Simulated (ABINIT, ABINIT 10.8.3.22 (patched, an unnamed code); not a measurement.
# A GW run on K2LiAlH6 (Fm-3m) in ABINIT, with inputs changed

A base run on K2LiAlH6 (Fm-3m), then changed inputs.

Main program and level: ABINIT 10.8.3.22 (patched build); LDA and many-body steps on it, plane waves.

## (1) Starting point

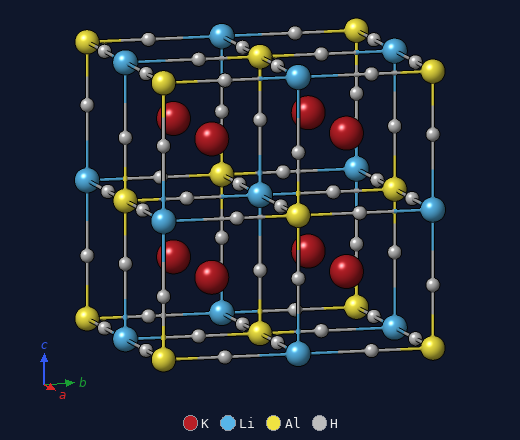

The cell as given, slightly off an axis (potassium red, lithium blue, aluminium yellow, hydrogen light grey). This picture shows the conventional cell, with its axes. Some periodic images of atoms are drawn too.

The cell and positions are those that the Materials Project relaxed with its own functionals (PBE, PBE+U or r2SCAN), kept fixed.

## (2) Screening, 2×2×2 mesh, 92 bands, screening to 114.3 eV

This step: ABINIT 10.8.3.22 (patched build); RPA screening on LDA, plane waves, norm-conserving pseudopotentials.

The RPA dielectric matrix is built and inverted for each q.

The input, run.abi:

```
acell 3*1.0 Angstrom
rprim 
  -0.000000000000 3.880349530400 3.880349530400
  3.880349530400 0.000000000000 3.880349530400
  3.880349530400 3.880349530400 0.000000000000
ntypat 4
znucl 19 3 13 1
natom 10
typat 1 1 2 3 4 4 4 4 4 4
xred 
  0.750000000000 0.750000000000 0.750000000000
  0.250000000000 0.250000000000 0.250000000000
  0.500000000000 0.500000000000 0.500000000000
  0.000000000000 -0.000000000000 -0.000000000000
  0.772107360000 0.227892640000 0.227892640000
  0.772107360000 0.227892640000 0.772107360000
  0.227892640000 0.772107360000 0.772107360000
  0.227892640000 0.772107360000 0.227892640000
  0.227892640000 0.227892640000 0.772107360000
  0.772107360000 0.772107360000 0.227892640000
pp_dirpath "pseudos"
pseudos "K.upf, Li.upf, Al.upf, H.upf"
ecut 33
ngkpt 2 2 2
nshiftk 1
shiftk 0 0 0
kptopt 1
chksymbreak 0
istwfk *1
occopt 1
irdwfk 1
optdriver 3
nband 92
ecuteps 4.2
inclvkb 2
awtr 1
symchi 1
indata_prefix "in"
outdata_prefix "out"
tmpdata_prefix "tmp"
```

Command:

```bash
> abinit run.abi > log
```

The log of the run:

```text
.Version 10.8.3.22 of ABINIT. v10.8.2 released Aug 2026.

 Symmetries : space group Fm -3 m (#225); Bravais cF (face-center cubic)
[... echo of the input left out ...]
== DATASET  1 ==================================================================
-   mpi_nproc: 1, omp_nthreads: -1 (-1 if OMP is not activated)

--- !DatasetInfo
iteration_state: {dtset: 1, }
dimensions: {natom: 10, nkpt: 3, mband: 92, nsppol: 1, nspinor: 1, nspden: 1, mpw: 7144, }
cutoff_energies: {ecut:  33.0, pawecutdg:  -1.0, }
electrons: {nelect:   3.00000000E+01, charge:   0.00000000E+00, occopt:   1.00000000E+00, tsmear:   1.00000000E-02, }

 SCREENING: Calculation of the susceptibility and dielectric matrices

 Based on a program developped by R.W. Godby, V. Olevano, G. Onida, and L. Reining.
 Incorporated in ABINIT by V. Olevano, G.-M. Rignanese, and M. Torrent.
.Using double precision arithmetic ; gwpc =  8

[... cell and pseudopotentials left out ...]
--------------------------------------------------------------------------------

 ==== K-mesh for the wavefunctions ====
 Number of points in the irreducible wedge :     3
[... list of points left out ...]
 Together with 48 symmetry operations and time-reversal symmetry
 yields     8 points in the full Brillouin Zone.

 ==== Q-mesh for the screening function ====
 Number of points in the irreducible wedge :     3
[... list of points left out ...]
 Together with 48 symmetry operations and time-reversal symmetry
 yields     8 points in the full Brillouin Zone.

 setmesh: FFT mesh size selected  =    40x   40x   40
          total number of points  =        64000

 vcoul_init : cutoff-mode = AUXILIARY_FUNCTION
 q-points for optical limit:   1
     1)      0.000010    0.000020    0.000030

- screening: taking advantage of time-reversal symmetry
- Maximum band index for partially occupied states nbvw = 15
- Remaining bands to be divided among processors   nbcw = 77
- Number of bands treated by each node ~77

 Number of electrons calculated from density =   30.0000; Expected =   30.0000
 average of density, n =  0.038044
 r_s =    1.8445
 omega_plasma =   18.8147 [eV]

 calculating chi0 at frequencies [eV] :
  1    0.000000E+00    0.000000E+00
  2    0.000000E+00    1.881467E+01

--------------------------------------------------------------------------------
  q-point number  1        q = ( 0.000000, 0.000000, 0.000000) [r.l.u.]
--------------------------------------------------------------------------------
[... chi0 elements left out ...]
 For q-point:  0.000010 0.000020 0.000030
  dielectric constant =   4.2331
  dielectric constant without local fields =   4.8243

  Average fulfillment of the sum rule on Im[epsilon] for q-point    1 :     60.18  [%]
[... wings left out ...]
  q-point number  2        q = ( 0.500000, 0.000000, 0.000000) [r.l.u.]
--------------------------------------------------------------------------------
[... chi0 elements left out ...]
  Average fulfillment of the sum rule on Im[epsilon] for q-point    2 :     66.55  [%]

 [... 1 further q-points ...]
```

Elapsed: 29 s, on 1 MPI rank of Arm Neoverse V2, shared host; peak memory 0.46 GiB.

Numbers from this step:

```yaml
eps_infinity_with_local_fields_on_this_mesh_along_the_program_s_q_direction: 4.233
the_same_without_local_fields: 4.824
plasma_frequency: 18.81 eV
plane_waves_in_the_screening_matrix: 331
```

Local fields lower ε∞ by 12 %. On a Γ-centred mesh this coarse the value itself is usually too large, while a short band sum pulls it down.

## (3) Base

The self-energy is evaluated for the states that the input lists, and the levels follow from it, in one-shot runs by the linearised quasiparticle equation.

This step: G0W0 on LDA, plane waves, norm-conserving pseudopotentials.

run.abi, as its differences from that of step 2:

```diff
@@ -31,8 +31,17 @@
 irdwfk 1
-optdriver 3
+optdriver 4
 nband 92
+gwcalctyp 0
+ecutsigx 33
+symsigma 1
+nkptgw 2
+kptgw 
+  0.5000000000 0.5000000000 0.0000000000
+  0.0000000000 0.0000000000 0.0000000000
+bdgw 
+  14 18
+  14 19
 ecuteps 4.2
-inclvkb 2
-awtr 1
-symchi 1
+irdscr 1
+ppmodel 1
 indata_prefix "in"
```

Command:

```bash
> abinit run.abi > log
```

The log of the run:

```text
.Version 10.8.3.22 of ABINIT. v10.8.2 released Aug 2026.

 Symmetries : space group Fm -3 m (#225); Bravais cF (face-center cubic)
[... echo of the input left out ...]
== DATASET  1 ==================================================================
-   mpi_nproc: 1, omp_nthreads: -1 (-1 if OMP is not activated)

--- !DatasetInfo
iteration_state: {dtset: 1, }
dimensions: {natom: 10, nkpt: 3, mband: 92, nsppol: 1, nspinor: 1, nspden: 1, mpw: 7144, }
cutoff_energies: {ecut:  33.0, pawecutdg:  -1.0, }
electrons: {nelect:   3.00000000E+01, charge:   0.00000000E+00, occopt:   1.00000000E+00, tsmear:   1.00000000E-02, }

 SIGMA: Calculation of the GW corrections

 Based on a program developped by R.W. Godby, V. Olevano, G. Onida, and L. Reining.
 Incorporated in ABINIT by V. Olevano, G.-M. Rignanese, and M. Torrent.
.Using double precision arithmetic ; gwpc =  8

[... cell and pseudopotentials left out ...]
--------------------------------------------------------------------------------

 ==== K-mesh for the wavefunctions ====
 Number of points in the irreducible wedge :     3
[... list of points left out ...]
 Together with 48 symmetry operations and time-reversal symmetry
 yields     8 points in the full Brillouin Zone.

 ==== Q-mesh for screening function ====
 Number of points in the irreducible wedge :     3
[... list of points left out ...]
 Together with 48 symmetry operations and time-reversal symmetry
 yields     8 points in the full Brillouin Zone.

 vcoul_init : cutoff-mode = AUXILIARY_FUNCTION
 q-points for optical limit:   1
     1)      0.000010    0.000020    0.000030
 setmesh: FFT mesh size selected  =    54x   54x   54
          total number of points  =       157464

 Number of electrons calculated from density =   30.0000; Expected =   30.0000
 average of density, n =  0.038044
 r_s =    1.8445
 omega_plasma =   18.8147 [eV]

 === KS Band Gaps ===
  >>>> For spin  1
   Minimum direct gap =   2.7262 [eV], located at k-point      :   0.0000  0.0000  0.0000
   Fundamental gap    =   2.1545 [eV], Top of valence bands at :   0.5000  0.5000  0.0000
                                       Bottom of conduction at :   0.0000  0.0000  0.0000
 SIGMA fundamental parameters:
 PLASMON POLE MODEL  1
 number of plane-waves for SigmaX                 7119
 number of plane-waves for SigmaC and W            331
 number of plane-waves for wavefunctions          7119
 number of bands                                    92
 number of independent spin polarizations            1
 number of spinorial components                      1
 number of k-points in IBZ                           3
 number of q-points in IBZ                           3
 number of symmetry operations                      48
 number of k-points in BZ                            8
 number of q-points in BZ                            8
 number of frequencies for dSigma/dE                 9
 frequency step for dSigma/dE [eV]                0.25
 number of omega for Sigma on real axis              0
 max omega for Sigma on real axis  [eV]           0.00
 zcut for avoiding poles [eV]                     0.10

 EPSILON^-1 parameters (SCR file):
 dimension of the eps^-1 matrix on file            331
 dimension of the eps^-1 matrix used               331
 number of plane-waves for wavefunctions          7119
 number of bands                                    92
 number of q-points in IBZ                           3
 number of frequencies                               2
 number of real frequencies                          1
 number of imag frequencies                          1

 matrix elements of self-energy operator (all in [eV])

 Perturbative Calculation

--- !SelfEnergy_ee
iteration_state: {dtset: 1, }
kpoint     : [   0.500,    0.500,    0.000, ]
spin       : 1
KS_gap     :    3.368
QP_gap     :    5.596
Delta_QP_KS:    2.228
data: !SigmaeeData |
     Band     E0 <VxcDFT>   SigX SigC(E0)      Z dSigC/dE  Sig(E)    E-E0       E
       14  -0.020 -10.407 -13.655   2.110   0.775  -0.290 -11.289  -0.882  -0.902
       15   2.200 -11.328 -14.264   1.949   0.800  -0.250 -12.117  -0.789   1.411
       16   5.569  -8.666  -3.769  -3.175   0.835  -0.198  -7.228   1.438   7.007
       17   6.928  -8.995  -3.828  -3.293   0.826  -0.211  -7.448   1.548   8.475
       18   6.928  -8.995  -3.828  -3.293   0.826  -0.211  -7.448   1.548   8.475

--- !SelfEnergy_ee
iteration_state: {dtset: 1, }
kpoint     : [   0.000,    0.000,    0.000, ]
spin       : 1
KS_gap     :    2.726
QP_gap     :    4.628
Delta_QP_KS:    1.902
data: !SigmaeeData |
     Band     E0 <VxcDFT>   SigX SigC(E0)      Z dSigC/dE  Sig(E)    E-E0       E
       14   1.629 -10.927 -13.778   1.927   0.805  -0.243 -11.671  -0.744   0.885
       15   1.629 -10.927 -13.778   1.927   0.805  -0.243 -11.671  -0.744   0.885
       16   4.355  -8.665  -4.226  -3.037   0.826  -0.211  -7.507   1.158   5.513
       17   7.342  -8.598  -3.679  -3.343   0.821  -0.218  -7.305   1.293   8.635
       18   7.342  -8.598  -3.679  -3.343   0.821  -0.218  -7.305   1.293   8.635
       19   7.342  -8.598  -3.679  -3.343   0.821  -0.218  -7.305   1.293   8.635

== END DATASET(S) ==============================================================
================================================================================

 -outvars: echo values of variables after computation  --------
           etotal      0.0000000000E+00
            nband          92
             nkpt           3
          spgroup         225
 [... the other variables as echoed above ...]

 Calculation completed.
```

Elapsed: 20 s, on 1 MPI rank; peak memory 0.44 GiB.

This step gave:

| Quantity | Value |
| --- | --- |
| G0W0 gap on the points computed | 4.102 eV |
| starting gap on the mesh | 2.154 eV |
| k of the valence top | 0.5, 0.5, 0 |
| k of the conduction bottom | 0, 0, 0 |
| Z at the valence top | 0.8 |
| Z at the conduction bottom | 0.826 |
| least direct G0W0 gap on the computed points | 4.628 eV |

The gap on the mesh goes from 2.15 eV to 4.10 eV, a correction of +1.95 eV.

(Part 1 of 2 ends here.)

[Paths, hosts, dates, memory and timing lines, banners, echoed tables and standing remarks are left out of the program output.]

[Logs are printed without paths, hosts, clocks, repeated set-up lines and the standing remarks that a program may print on its own settings, such as how far it seeks lower states.]

[Runs of the session that timed out or met a known fault of the program may be left out.]

[Hosts, paths, dates, database ids (printed as entryN), source tags and the programs' standing remarks are cut or masked in the printed files.]

[G0W0 gaps are taken among the corrected bands and points alone; a level outside them can change the order at an edge.]

[Where the unnamed code stands beside ABINIT at settings called matched, ABINIT's density can come from a denser mesh and the files from another edition; pairs whose starting gaps differed by over 0.03 eV were left out, so agreement reads better than it is.]
